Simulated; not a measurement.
# How HfS₂ refracts light

HfS₂ in the trigonal space group P3̄m1; a = 3.640 Å and c = 6.056 Å. The response was computed with PBE, for independent particles, on a mesh of 15 × 15 × 8 k-points, with Gaussian lines of 0.25 eV full width. The curves follow from the dielectric function for the field along the optic axis.

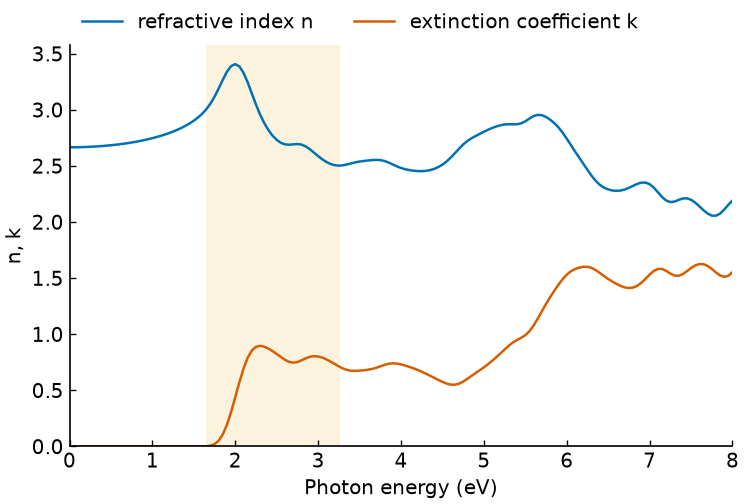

Far below the gap n is 2.67, and at 1 eV it has grown to 2.75. The smallest vertical gap on the mesh is 1.93 eV. n is largest at 2.0 eV, with 3.41. Visible light is shaded.

Excitons are missing, so measured absorption is stronger near its onset. Local fields are left out too. The smallest gap of all, 1.23 eV on the mesh, is indirect; the weak absorption that sets in there needs phonons and is missing here. PBE as a rule gives too small a gap, while the missing spin–orbit coupling, sizeable for Hf, as a rule widens it.

Cost of the run (SCF and optical response, PBE, HfS2, 3 atoms, k-mesh 7×7×4, cutoff 420 eV, dense mesh 15×15×8): 50 s of wall time on 4 threads of Arm Neoverse V2, shared host.
